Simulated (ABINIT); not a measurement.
# AlAs (F-43m): G0W0 in ABINIT against the wavefunction cutoff in GW, part 2 of 2

How does the gap of AlAs (F-43m) converge in the wavefunction cutoff in GW?

ABINIT 10.8.3; PBE and many-body steps on it, plane waves. Known limits of the many-body steps: not at the basis limit; exchange with frozen shells missing; no spin-orbit coupling; coarse k mesh.

So far. Step 2 (Screening, 4×4×4 mesh, 82 bands, screening to 163.3 eV): Local fields lower ε∞ by 11 %. On a Γ-centred mesh this coarse the value itself is usually too large, while a short band sum pulls it down. Step 5 (19 Ha): The gap on the mesh goes from 1.44 eV to 2.41 eV, a correction of +0.98 eV.

## (6) Screening, 4×4×4 mesh, 82 bands, screening to 163.3 eV

This step: RPA screening on PBE, plane waves, norm-conserving pseudopotentials.

File run.abi:

```
acell 3*1.0 Angstrom
rprim 
  -0.000000000000 2.830400000000 2.830400000000
  2.830400000000 0.000000000000 2.830400000000
  2.830400000000 2.830400000000 0.000000000000
ntypat 2
znucl 13 33
natom 2
typat 1 2
xred 
  0.000000000000 0.000000000000 0.000000000000
  0.250000000000 0.250000000000 0.250000000000
pp_dirpath "pseudos"
pseudos "Al.upf, As.upf"
ecut 38
ngkpt 4 4 4
nshiftk 1
shiftk 0 0 0
kptopt 1
chksymbreak 0
istwfk *1
occopt 1
irdwfk 1
optdriver 3
nband 82
ecuteps 6
inclvkb 2
awtr 1
symchi 1
ecutwfn 28.5
indata_prefix "in"
outdata_prefix "out"
tmpdata_prefix "tmp"
```

On the command line:

```console
OMP_NUM_THREADS=1 mpirun -n 8 abinit run.abi > log
```

What it wrote:

```text
.Version 10.8.3 of ABINIT. v10.8.2 released Aug 2026.

 Symmetries : space group F-4 3 m (#216); Bravais cF (face-center cubic)
[... echo of the input left out ...]
== DATASET  1 ==================================================================
-   mpi_nproc: 8, omp_nthreads: 1 (-1 if OMP is not activated)

--- !DatasetInfo
iteration_state: {dtset: 1, }
dimensions: {natom: 2, nkpt: 8, mband: 82, nsppol: 1, nspinor: 1, nspden: 1, mpw: 2252, }
cutoff_energies: {ecut:  28.5, pawecutdg:  -1.0, }
[...]
--------------------------------------------------------------------------------
[... chi0 elements left out ...]
 For q-point:  0.000010 0.000020 0.000030
  dielectric constant =  14.2773
  dielectric constant without local fields =  16.0334

  Average fulfillment of the sum rule on Im[epsilon] for q-point    1 :     56.28  [%]
[... wings left out ...]
  q-point number  2        q = ( 0.250000, 0.000000, 0.000000) [r.l.u.]
--------------------------------------------------------------------------------
[... chi0 elements left out ...]
  Average fulfillment of the sum rule on Im[epsilon] for q-point    2 :     65.75  [%]

 [... 6 further q-points ...]
```

Elapsed: 4.7 s, on 8 MPI ranks of AMD EPYC 9R45, shared host; peak memory 1.1 GiB.

Numbers from this step:

```yaml
eps_infinity_with_local_fields_on_this_mesh_along_the_program_s_q_direction: 14.28
the_same_without_local_fields: 16.03
plasma_frequency: 23.39 eV
plane_waves_in_the_screening_matrix: 181
```

## (7) 28.5 Ha

This step: G0W0 on PBE, plane waves, norm-conserving pseudopotentials.

Edit run.abi of step 6 so:

```diff
@@ -23,8 +23,17 @@
 irdwfk 1
-optdriver 3
+optdriver 4
 nband 82
+gwcalctyp 0
+ecutsigx 28.5
+symsigma 1
+nkptgw 2
+kptgw 
+  0.0000000000 0.0000000000 0.0000000000
+  0.5000000000 0.5000000000 0.0000000000
+bdgw 
+  7 13
+  8 11
 ecuteps 6
-inclvkb 2
-awtr 1
-symchi 1
+irdscr 1
+ppmodel 1
 ecutwfn 28.5
```

What it wrote:

```text
.Version 10.8.3 of ABINIT. v10.8.2 released Aug 2026.

 Symmetries : space group F-4 3 m (#216); Bravais cF (face-center cubic)
[... echo of the input left out ...]
== DATASET  1 ==================================================================
-   mpi_nproc: 8, omp_nthreads: 1 (-1 if OMP is not activated)

--- !DatasetInfo
iteration_state: {dtset: 1, }
dimensions: {natom: 2, nkpt: 8, mband: 82, nsppol: 1, nspinor: 1, nspden: 1, mpw: 2252, }
cutoff_energies: {ecut:  28.5, pawecutdg:  -1.0, }
[...]
Band     E0 <VxcDFT>   SigX SigC(E0)      Z dSigC/dE  Sig(E)    E-E0       E
[...]
10   5.009  -8.298  -4.575  -3.705   0.801  -0.248  -8.283   0.015   5.023
       11   5.873  -8.960  -5.063  -3.720   0.798  -0.253  -8.819   0.141   6.014

== END DATASET(S) ==============================================================
================================================================================

 -outvars: echo values of variables after computation  --------
           etotal      0.0000000000E+00
            nband          82
             nkpt           8
          spgroup         216
 [... the other variables as echoed above ...]

 Calculation completed.
```

Elapsed: 3.1 s, on 8 MPI ranks; peak memory 0.84 GiB.

Numbers from this step:

* G0W0 gap on the points computed: 2.405 eV
* starting gap on the mesh: 1.436 eV
* k of the valence top: 0, 0, 0
* k of the conduction bottom: 0.5, 0.5, 0
* least direct G0W0 gap on the computed points: 3.075 eV

Against the run before, the gap moves by −0.008 eV.

## (8) Screening, 4×4×4 mesh, 82 bands, screening to 163.3 eV

This step: RPA screening on PBE, plane waves, norm-conserving pseudopotentials.

Edit run.abi of step 7 so:

```diff
@@ -23,18 +23,8 @@
 irdwfk 1
-optdriver 4
+optdriver 3
 nband 82
-gwcalctyp 0
-ecutsigx 28.5
-symsigma 1
-nkptgw 2
-kptgw 
-  0.0000000000 0.0000000000 0.0000000000
-  0.5000000000 0.5000000000 0.0000000000
-bdgw 
-  7 13
-  8 11
 ecuteps 6
-irdscr 1
-ppmodel 1
-ecutwfn 28.5
+inclvkb 2
+awtr 1
+symchi 1
 indata_prefix "in"
```

What it wrote:

```text
.Version 10.8.3 of ABINIT. v10.8.2 released Aug 2026.

 Symmetries : space group F-4 3 m (#216); Bravais cF (face-center cubic)
[... echo of the input left out ...]
== DATASET  1 ==================================================================
-   mpi_nproc: 8, omp_nthreads: 1 (-1 if OMP is not activated)

--- !DatasetInfo
iteration_state: {dtset: 1, }
dimensions: {natom: 2, nkpt: 8, mband: 82, nsppol: 1, nspinor: 1, nspden: 1, mpw: 3479, }
cutoff_energies: {ecut:  38.0, pawecutdg:  -1.0, }
[...]
--------------------------------------------------------------------------------
[... chi0 elements left out ...]
 For q-point:  0.000010 0.000020 0.000030
  dielectric constant =  14.2542
  dielectric constant without local fields =  16.0048

  Average fulfillment of the sum rule on Im[epsilon] for q-point    1 :     56.35  [%]
[... wings left out ...]
  q-point number  2        q = ( 0.250000, 0.000000, 0.000000) [r.l.u.]
--------------------------------------------------------------------------------
[... chi0 elements left out ...]
  Average fulfillment of the sum rule on Im[epsilon] for q-point    2 :     65.79  [%]

 [... 6 further q-points ...]
```

Run time: 5.2 s. Hardware: 8 MPI ranks; peak memory 1.3 GiB.

This step gave:

```
ε∞ with local fields, on this mesh, along the program's q direction : 14.25
the same without local fields                                       : 16.00
plasma frequency                                                    : 23.39 eV
plane waves in the screening matrix                                 : 181
```

## (9) 38 Ha

This step: G0W0 on PBE, plane waves, norm-conserving pseudopotentials.

Edit run.abi of step 8 so:

```diff
@@ -23,8 +23,17 @@
 irdwfk 1
-optdriver 3
+optdriver 4
 nband 82
+gwcalctyp 0
+ecutsigx 38
+symsigma 1
+nkptgw 2
+kptgw 
+  0.0000000000 0.0000000000 0.0000000000
+  0.5000000000 0.5000000000 0.0000000000
+bdgw 
+  7 13
+  8 11
 ecuteps 6
-inclvkb 2
-awtr 1
-symchi 1
+irdscr 1
+ppmodel 1
 indata_prefix "in"
```

What it wrote:

```text
.Version 10.8.3 of ABINIT. v10.8.2 released Aug 2026.

 Symmetries : space group F-4 3 m (#216); Bravais cF (face-center cubic)
[... echo of the input left out ...]
== DATASET  1 ==================================================================
-   mpi_nproc: 8, omp_nthreads: 1 (-1 if OMP is not activated)

--- !DatasetInfo
iteration_state: {dtset: 1, }
dimensions: {natom: 2, nkpt: 8, mband: 82, nsppol: 1, nspinor: 1, nspden: 1, mpw: 3479, }
cutoff_energies: {ecut:  38.0, pawecutdg:  -1.0, }
[...]
Band     E0 <VxcDFT>   SigX SigC(E0)      Z dSigC/dE  Sig(E)    E-E0       E
[...]
10   5.009  -8.299  -4.581  -3.705   0.801  -0.248  -8.289   0.010   5.019
       11   5.873  -8.962  -5.073  -3.721   0.798  -0.253  -8.828   0.134   6.008

== END DATASET(S) ==============================================================
================================================================================

 -outvars: echo values of variables after computation  --------
           etotal      0.0000000000E+00
            nband          82
             nkpt           8
          spgroup         216
 [... the other variables as echoed above ...]

 Calculation completed.
```

Run time: 3.3 s. Hardware: 8 MPI ranks; peak memory 1.3 GiB.

Numbers from this step:

```yaml
g0w0_gap_on_the_points_computed: 2.404 eV
starting_gap_on_the_mesh: 1.436 eV
k_of_the_valence_top: 0, 0, 0
k_of_the_conduction_bottom: 0.5, 0.5, 0
least_direct_g0w0_gap_on_the_computed_points: 3.079 eV
```

Against the run before, the gap moves by −0.001 eV.

## (10) Side by side

Times are wall times on 8 MPI ranks of AMD EPYC 9R45, shared host, good to a factor of about two. A run's time includes the screening step that it read.

```tsv
run	mesh	bands	screening cutoff (eV)	DFT gap (eV)	gap on the mesh (eV)	direct (eV)	ε∞ used	time
11.4 Ha	4×4×4	82	163.3	1.436	2.291	3.134	14.31	5.4 s
19 Ha	4×4×4	82	163.3	1.436	2.413	3.082	14.43	6.9 s
28.5 Ha	4×4×4	82	163.3	1.436	2.405	3.075	14.28	7.7 s
38 Ha	4×4×4	82	163.3	1.436	2.404	3.079	14.25	8.6 s
```

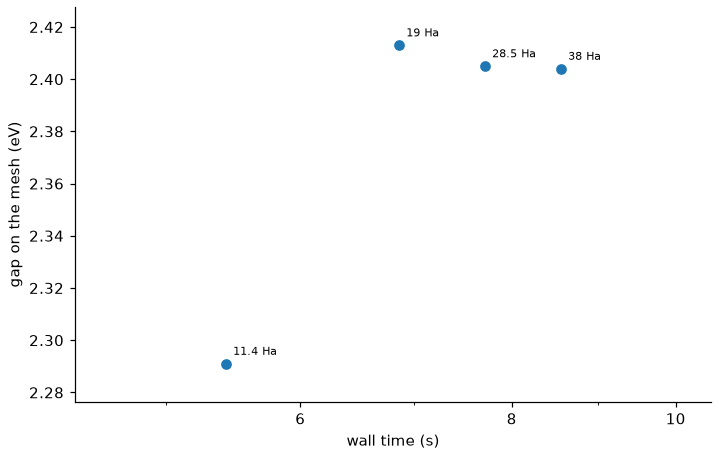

Result against wall time.

## (11) What came out

| Quantity | Value |
| --- | --- |
| 11.4 Ha | 2.291 eV |
| 19 Ha | 2.413 eV |
| 28.5 Ha | 2.405 eV |
| 38 Ha | 2.404 eV |
| known limits | not at the basis limit; exchange with frozen shells missing; no spin-orbit coupling; coarse k mesh |

What this shows: The setting moved: wavefunction cutoff in GW. From 11.4 Ha to 38 Ha the gap moves by +0.11 eV. It holds to 0.03 eV from 19 Ha on. Bands and screening cutoff are coupled, so a series along one setting does not show full convergence. The exchange cutoff follows the wavefunction cutoff here. Bands and cutoff are finite, so the gap is not at the basis limit. The miss can reach some tenths of an eV and take either sign; the mesh is an error of its own. In the G0W0 runs levels were corrected at 2 k points alone, so a gap called «on the mesh» is the least over those, and an edge elsewhere would be missed. The 4×4×4 mesh is coarse for this cell, which bears on the long-range parts of exchange and screening. The norm-conserving file of at least one element keeps a d shell over frozen s and p shells of the same row. Exchange with those shells is missing from the self-energy, an error of 0.3 to 0.9 eV in cases checked, whose sign depends on which edge lies on those atoms. The many-body steps are scalar-relativistic: spin-orbit coupling is not in them.

[Paths, hosts, dates, memory and timing lines, banners, echoed tables and standing remarks are left out of the program output.]

[Logs are printed without paths, hosts, clocks, repeated set-up lines and the standing remarks that a program may print on its own settings, such as how far it seeks lower states.]

[Runs of the session that timed out or met a known fault of the program may be left out.]

[Hosts, paths, dates, database ids (printed as entryN), source tags and the programs' standing remarks are cut or masked in the printed files.]

[G0W0 gaps are taken among the corrected bands and points alone; a level outside them can change the order at an edge.]

[Where the unnamed code stands beside ABINIT at settings called matched, ABINIT's density can come from a denser mesh and the files from another edition; pairs whose starting gaps differed by over 0.03 eV were left out, so agreement reads better than it is.]
